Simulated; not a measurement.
# Charge states of O_i in Ga₂O₃

An O interstitial, placed in a void with 6 neighbours (O_i) in Ga₂O₃ (R3̄c), in a supercell of 80 atoms. The total energies were computed with PBEsol. Formation energies are given under Ga-rich conditions. Each straight piece belongs to one charge state, whose charge is the slope; dots mark the transition levels.

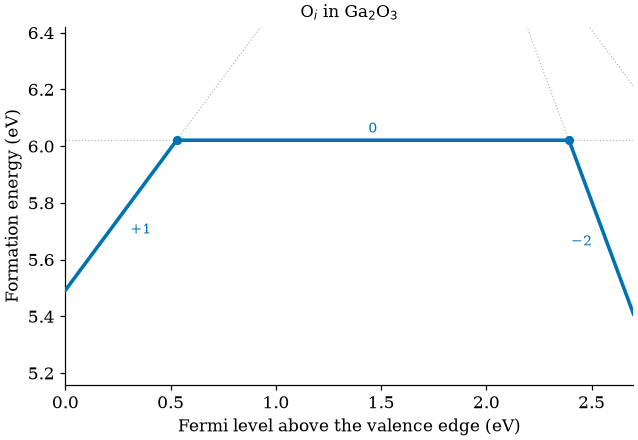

**Which charge state is the lowest with the Fermi level 1.1 eV above the valence edge, and what does the defect cost there?** 0, at 6.02 eV.

**Where is the level ε(0/−2)?** 2.39 eV above the valence edge, which is 0.31 eV below the conduction edge.

**Does it act as a donor or an acceptor when the Fermi level is in the middle of the gap?** Neither: it is neutral there.

Charge states from +1 to −2 were run. Only this site was run; in some charge states another one may be lower. The corrections for finite cell size reach 0.25 eV. The gap of 2.70 eV is that of PBEsol, which is as a rule too small; with a hybrid functional levels can move by several tenths of an eV too. Each limit is set by that element alone; where another compound of these elements is stable, the true range is narrower.

Measured cost of this study's runs, whether or not they are used above, all on 4 threads of Arm Neoverse V2, shared host:

| run | level | formula | atoms | charge | k-mesh | cutoff | runs | wall time |
| --- | --- | --- | --- | --- | --- | --- | --- | --- |
| relaxation of atoms | PBEsol | Ga32O49 | 81 | -2 to 0 | 1×1×1 | 420 eV | 2 | 5.3 to 7.2 min each |
| relaxation of atoms | PBEsol, spin-polarised | Ga32O49 | 81 | -2 to +1 | 1×1×1 | 420 eV | 4 | 4.4 to 19 min each |
| relaxation of atoms and bands | PBEsol | Ga2O3 | 10 | 0 | 2×2×2 | 420 eV | 1 | 6.5 s |
| SCF, from a saved state | PBEsol | Ga32O49 | 81 | -2 to 0 | 2×2×2 | 420 eV | 6 | 2.4 to 4 min each |
| SCF and fields at the nuclei, from a saved state | PBEsol, spin-polarised | Ga32O49 | 81 | -2 to +1 | 2×2×2 | 420 eV | 4 | 5.1 to 5.7 min each |
| SCF and bands | PBEsol | Ga2O3 | 10 | 0 | 4×4×4 | 420 eV | 1 | 6.7 s |
| place-levels (post-processing) | PBEsol | Ga32O49 | 81 | 0 | – | – | 1 | 0.63 s |

Each time is that of one step. Some steps read the files of earlier runs, which need not all be listed here.
